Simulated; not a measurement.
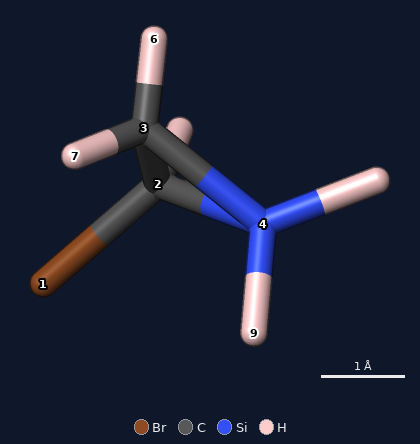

Fig. 1: The starting structure (stick view, seen at a tilt; atoms are numbered from 1 in the order of the input).

Run report: C$_{2}$H$_{5}$BrSi, molecular dynamics (part 1 of 2)

The run: molecular dynamics of C$_{2}$H$_{5}$BrSi. Method and program: RKS revPBE-d3bj/def2-SVP.

The geometry comes from this level: PBE0-D4/def2-TZVP. Figures and captions count atoms from 1; the log counts them from 0 in places.

Log
```
Functional definition: revPBE
  name "revPBE"
  cite "Zhang & Yang, Phys. Rev. Lett. 80, 890 (1998) doi:10.1103/PhysRevLett.80.890"
  cite "Perdew, Burke & Ernzerhof, Phys. Rev. Lett. 77, 3865 (1996) doi:10.1103/PhysRevLett.77.3865"
  parameter kappa = 1.245
  parameter beta = 0.06672455060314922
  exchange = pbe_x(kappa = kappa, mu = beta*pi^2/3)
  correlation = pbe_c(beta = beta)
1147 factors; their error is unknown
mean field evaluation 1: about -80047.4387 eV, gradient 6.2e1 eV
mean field evaluation 2: about -80013.0479 eV, gradient 1.2e2 eV
mean field evaluation 4: about -80057.2813 eV, gradient 8.9e0 eV
mean field evaluation 8: about -80057.4840 eV, gradient 1.1e-1 eV
mean field evaluation 16: about -80057.3762 eV, gradient 5.1e-4 eV
mean field -80057.37620370 eV, -2942.0543106473 hartree, gradient 1.8e-5 eV, S^2 0.000000; 0 other end points of the search recorded, 0 dependent functions left out
the calculation of the forces begins
reference -80057.37624638 eV, -2942.0543122159 hartree; 33, 33 occupied and 70, 70 virtual orbitals, 1147 factors
md step     0: t =     0.00 fs  T =   500.0 K  F+E_penalty+E_count = -80057.91175403 eV  E_kin = 0.452410 eV  conserved = -80057.45934404 eV  (28 SCF iters)
these checks for a lower state are left out or cut short: starts, cluster_reference, orbital_swaps, neighbouring_geometries, increment
1147 factors; their error is unknown
mean field -80057.37902504 eV, -2942.0544143298 hartree, gradient 2.0e-5 eV, S^2 0.000000; 0 other end points of the search recorded, 0 dependent functions left out
[... from here on the field's lines of each further geometry are left out, up to the last ...]
md step     1: t =     0.50 fs  T =   502.6 K  F+E_penalty+E_count = -80057.91391180 eV  E_kin = 0.454749 eV  conserved = -80057.45916284 eV  (31 SCF iters)
md step     2: t =     1.00 fs  T =   478.5 K  F+E_penalty+E_count = -80057.89155494 eV  E_kin = 0.432952 eV  conserved = -80057.45860316 eV  (30 SCF iters)
md step     3: t =     1.50 fs  T =   436.3 K  F+E_penalty+E_count = -80057.85266297 eV  E_kin = 0.394731 eV  conserved = -80057.45793263 eV  (31 SCF iters)
md step     4: t =     2.00 fs  T =   386.7 K  F+E_penalty+E_count = -80057.80726651 eV  E_kin = 0.349916 eV  conserved = -80057.45735456 eV  (31 SCF iters)
md step     5: t =     2.50 fs  T =   339.6 K  F+E_penalty+E_count = -80057.76426409 eV  E_kin = 0.307312 eV  conserved = -80057.45696267 eV  (31 SCF iters)
md step     6: t =     3.00 fs  T =   301.8 K  F+E_penalty+E_count = -80057.72984429 eV  E_kin = 0.273107 eV  conserved = -80057.45675885 eV  (31 SCF iters)
md step     7: t =     3.50 fs  T =   277.0 K  F+E_penalty+E_count = -80057.70729041 eV  E_kin = 0.250619 eV  conserved = -80057.45670707 eV  (31 SCF iters)
md step     8: t =     4.00 fs  T =   266.0 K  F+E_penalty+E_count = -80057.69743799 eV  E_kin = 0.240715 eV  conserved = -80057.45677745 eV  (30 SCF iters)
md step     9: t =     4.50 fs  T =   267.7 K  F+E_penalty+E_count = -80057.69911478 eV  E_kin = 0.242230 eV  conserved = -80057.45696396 eV  (31 SCF iters)
md step    10: t =     5.00 fs  T =   278.6 K  F+E_penalty+E_count = -80057.70928109 eV  E_kin = 0.252118 eV  conserved = -80057.45727352 eV  (31 SCF iters)
md step    11: t =     5.50 fs  T =   293.4 K  F+E_penalty+E_count = -80057.72303382 eV  E_kin = 0.265488 eV  conserved = -80057.45769371 eV  (30 SCF iters)
md step    12: t =     6.00 fs  T =   305.0 K  F+E_penalty+E_count = -80057.73394056 eV  E_kin = 0.275978 eV  conserved = -80057.45815611 eV  (31 SCF iters)
md step    13: t =     6.50 fs  T =   306.1 K  F+E_penalty+E_count = -80057.73522888 eV  E_kin = 0.276959 eV  conserved = -80057.45851461 eV  (31 SCF iters)
md step    14: t =     7.00 fs  T =   291.6 K  F+E_penalty+E_count = -80057.72209277 eV  E_kin = 0.263822 eV  conserved = -80057.45857184 eV  (30 SCF iters)
md step    15: t =     7.50 fs  T =   261.7 K  F+E_penalty+E_count = -80057.69462074 eV  E_kin = 0.236794 eV  conserved = -80057.45818407 eV  (32 SCF iters)
md step    16: t =     8.00 fs  T =   224.0 K  F+E_penalty+E_count = -80057.65968207 eV  E_kin = 0.202665 eV  conserved = -80057.45742954 eV  (32 SCF iters)
md step    17: t =     8.50 fs  T =   191.4 K  F+E_penalty+E_count = -80057.62940862 eV  E_kin = 0.173192 eV  conserved = -80057.45668192 eV  (32 SCF iters)
md step    18: t =     9.00 fs  T =   176.3 K  F+E_penalty+E_count = -80057.61543535 eV  E_kin = 0.159533 eV  conserved = -80057.45641928 eV  (29 SCF iters)
md step    19: t =     9.50 fs  T =   183.1 K  F+E_penalty+E_count = -80057.62188988 eV  E_kin = 0.165631 eV  conserved = -80057.45683118 eV  (31 SCF iters)
the calculation of the forces begins
reference -80057.10902438 eV, -2942.0444919885 hartree; 33, 33 occupied and 70, 70 virtual orbitals, 1147 factors
1147 factors; their error is unknown
mean field evaluation 192: about -80057.1090 eV, gradient 5.5e-2 eV
mean field -80057.10898171 eV, -2942.0444904205 hartree, gradient 2.5e-5 eV, S^2 0.000000; 1 other end points of the search recorded, 0 dependent functions left out
the calculation of the forces begins
reference -80057.10902438 eV, -2942.0444919885 hartree; 33, 33 occupied and 70, 70 virtual orbitals, 1147 factors
md step    20: t =    10.00 fs  T =   205.2 K  F+E_penalty+E_count = -80057.64265275 eV  E_kin = 0.185653 eV  conserved = -80057.45763764 eV  (29 SCF iters)
```

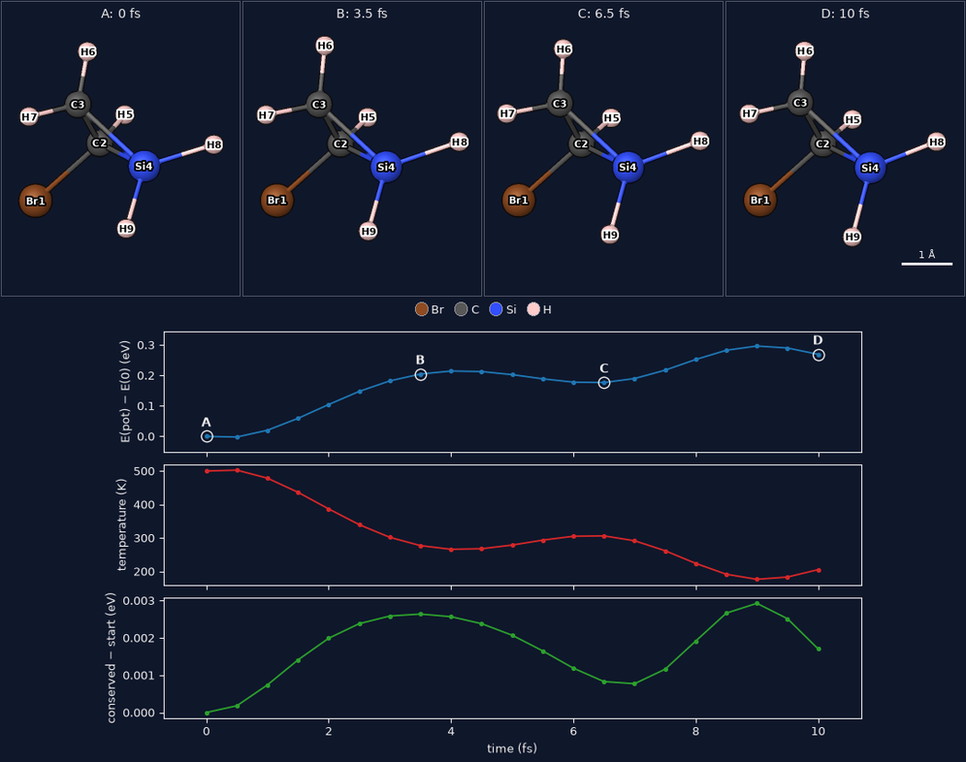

Fig. 2: Frames of the molecular dynamics (ball-and-stick, seen at a tilt) above the curves, on which the letters mark them. The trajectory kept here has 21 frames over 10 fs. The temperature starts at 500 K, ranges from 176 to 503 K and averages 247 K over the second half. The potential energy ends 0.269 eV above its first value. The conserved quantity stays within 0.0029 eV. After an unweighted best fit of the last frame on the first, the root-mean-square displacement is 0.12 Å, and H9 has moved furthest (0.22 Å).

```
Total energy: -80057.64269542 eV, -2942.0641040373 hartree
Atom 0 at    -2.302927     0.394255     0.842422 Å, force    -1.002983    -0.038077     0.732976 eV/Å
Atom 1 at    -0.796578     0.319851    -0.276949 Å, force     1.148764    -0.033080    -1.039941 eV/Å
Atom 2 at     0.562754     0.800595     0.319973 Å, force    -1.780972    -2.305635     0.172361 eV/Å
Atom 3 at     0.466526    -1.087801    -0.190318 Å, force    -0.507201     0.865608     1.593201 eV/Å
Atom 4 at    -1.077662     0.642030    -1.290126 Å, force     0.103517     0.316128    -0.104330 eV/Å
Atom 5 at     1.065320     1.577216    -0.174122 Å, force     1.208944     1.248183    -1.461334 eV/Å
Atom 6 at     0.422468     1.109816     1.343294 Å, force     0.115239    -0.173643     1.092017 eV/Å
Atom 7 at     1.234810    -1.493238    -1.359405 Å, force     0.267134    -0.263198    -0.623211 eV/Å
Atom 8 at     0.088104    -2.134426     0.860350 Å, force     0.447558     0.383713    -0.361740 eV/Å
Dipole moment:     0.266996    -0.058335    -0.198416 e Å
```

Trajectory as extended XYZ (Å, eV, eV/Å), 21 frames, from step=0 to step=20
```
9
Properties=species:S:1:pos:R:3:forces:R:3 step=0 time_fs=0.0 energy=-80057.91175 temperature=500.0
Br   -2.3154    0.3948    0.8448   -0.4639   0.0154   0.2930
C    -0.7715    0.3114   -0.2951   -0.1489   0.1238   0.2206
C     0.5724    0.7347    0.3030   -0.0367   0.0629  -0.0519
Si    0.4728   -1.0528   -0.1795    0.2911  -0.6664  -0.1011
H    -1.0132    0.7411   -1.2603   -0.1333   0.2267  -0.6181
H     1.1410    1.4611   -0.2692    0.3570   0.4207  -0.3218
H     0.5654    0.9488    1.3672    0.0244   0.1215   0.6138
H     1.1217   -1.5303   -1.4184    0.1501  -0.0958  -0.2774
H     0.3153   -2.0551    0.8905   -0.0399  -0.2089   0.2429
9
Properties=species:S:1:pos:R:3:forces:R:3 step=1 time_fs=0.5 energy=-80057.91391 temperature=502.6
Br   -2.3145    0.3948    0.8445   -0.5080   0.0133   0.3310
C    -0.7734    0.3117   -0.2932   -0.0115  -0.0102   0.4047
C     0.5711    0.7356    0.3036    0.3276   0.6281  -0.2475
Si    0.4719   -1.0543   -0.1795    0.4241  -0.5993  -0.3757
H    -1.0162    0.7303   -1.2538   -0.1956   0.3610  -0.8871
H     1.1482    1.4887   -0.2705   -0.0529  -0.1465   0.0454
H     0.5551    0.9649    1.3702    0.0363   0.0428   0.4429
H     1.1364   -1.5329   -1.4292    0.0110  -0.0054  -0.0287
H     0.3015   -2.0539    0.8838   -0.0310  -0.2838   0.3150
9
Properties=species:S:1:pos:R:3:forces:R:3 step=2 time_fs=1.0 energy=-80057.89155 temperature=478.5
Br   -2.3137    0.3948    0.8443   -0.5525   0.0114   0.3694
C    -0.7752    0.3119   -0.2912    0.1105  -0.1082   0.5170
C     0.5699    0.7365    0.3043    0.6219   1.1369  -0.3402
Si    0.4711   -1.0559   -0.1796    0.5490  -0.5364  -0.6183
H    -1.0197    0.7204   -1.2494   -0.2396   0.4593  -1.0826
H     1.1553    1.5160   -0.2717   -0.3992  -0.6474   0.3458
H     0.5448    0.9812    1.3742    0.0532  -0.0467   0.2338
H     1.1512   -1.5356   -1.4401   -0.1223   0.0769   0.2028
H     0.2876   -2.0534    0.8779   -0.0210  -0.3457   0.3723
9
Properties=species:S:1:pos:R:3:forces:R:3 step=3 time_fs=1.5 energy=-80057.85266 temperature=436.3
Br   -2.3129    0.3947    0.8440   -0.5970   0.0098   0.4080
C    -0.7771    0.3122   -0.2891    0.2088  -0.1595   0.5286
C     0.5689    0.7377    0.3049    0.8341   1.5615  -0.3432
Si    0.4703   -1.0575   -0.1797    0.6599  -0.4783  -0.8172
H    -1.0237    0.7117   -1.2476   -0.2572   0.5110  -1.1754
H     1.1615    1.5417   -0.2721   -0.6697  -1.0595   0.5691
H     0.5347    0.9973    1.3788    0.0746  -0.1430   0.0097
H     1.1658   -1.5381   -1.4504   -0.2450   0.1484   0.4093
H     0.2737   -2.0537    0.8728   -0.0087  -0.3905   0.4110
9
Properties=species:S:1:pos:R:3:forces:R:3 step=4 time_fs=2.0 energy=-80057.80727 temperature=386.7
Br   -2.3121    0.3947    0.8438   -0.6411   0.0084   0.4465
C    -0.7789    0.3124   -0.2869    0.2787  -0.1608   0.4247
C     0.5680    0.7393    0.3054    0.9659   1.8915  -0.2814
Si    0.4696   -1.0592   -0.1798    0.7526  -0.4254  -0.9651
H    -1.0284    0.7041   -1.2487   -0.2438   0.5125  -1.1503
H     1.1661    1.5649   -0.2711   -0.8649  -1.3778   0.7181
H     0.5247    1.0132    1.3834    0.0996  -0.2412  -0.2073
H     1.1797   -1.5402   -1.4598   -0.3539   0.2078   0.5861
H     0.2597   -2.0550    0.8687    0.0069  -0.4150   0.4286
9
Properties=species:S:1:pos:R:3:forces:R:3 step=5 time_fs=2.5 energy=-80057.76426 temperature=339.6
Br   -2.3114    0.3947    0.8436   -0.6845   0.0072   0.4847
C    -0.7806    0.3125   -0.2846    0.3204  -0.1167   0.2094
C     0.5673    0.7412    0.3058    1.0254   2.1250  -0.1813
Si    0.4690   -1.0609   -0.1801    0.8241  -0.3781  -1.0586
H    -1.0336    0.6978   -1.2525   -0.2000   0.4682  -1.0108
H     1.1686    1.5847   -0.2684   -0.9915  -1.6062   0.8007
H     0.5150    1.0284    1.3875    0.1265  -0.3364  -0.3989
H     1.1928   -1.5418   -1.4678   -0.4470   0.2547   0.7310
H     0.2458   -2.0572    0.8657    0.0266  -0.4177   0.4239
9
Properties=species:S:1:pos:R:3:forces:R:3 step=6 time_fs=3.0 energy=-80057.72984 temperature=301.8
Br   -2.3106    0.3947    0.8433   -0.7267   0.0061   0.5221
C    -0.7823    0.3127   -0.2823    0.3390  -0.0386  -0.0959
C     0.5668    0.7435    0.3063    1.0217   2.2636  -0.0651
Si    0.4684   -1.0626   -0.1804    0.8726  -0.3359  -1.0981
H    -1.0394    0.6925   -1.2587   -0.1307   0.3891  -0.7776
H     1.1687    1.6008   -0.2638   -1.0568  -1.7511   0.8254
H     0.5056    1.0428    1.3907    0.1536  -0.4238  -0.5516
H     1.2048   -1.5428   -1.4740   -0.5236   0.2892   0.8435
H     0.2319   -2.0604    0.8637    0.0509  -0.3985   0.3972
```

Cost: the run behind this (9 atoms in its input) took 12 s of wall time on 4 threads of Intel Xeon Platinum 8581C. Launch command: `dft run in.yaml --threads 4 --pin off --events-out ev --progress --plain --max-ram 10444MiB`. The host was shared, and the program was a development build.
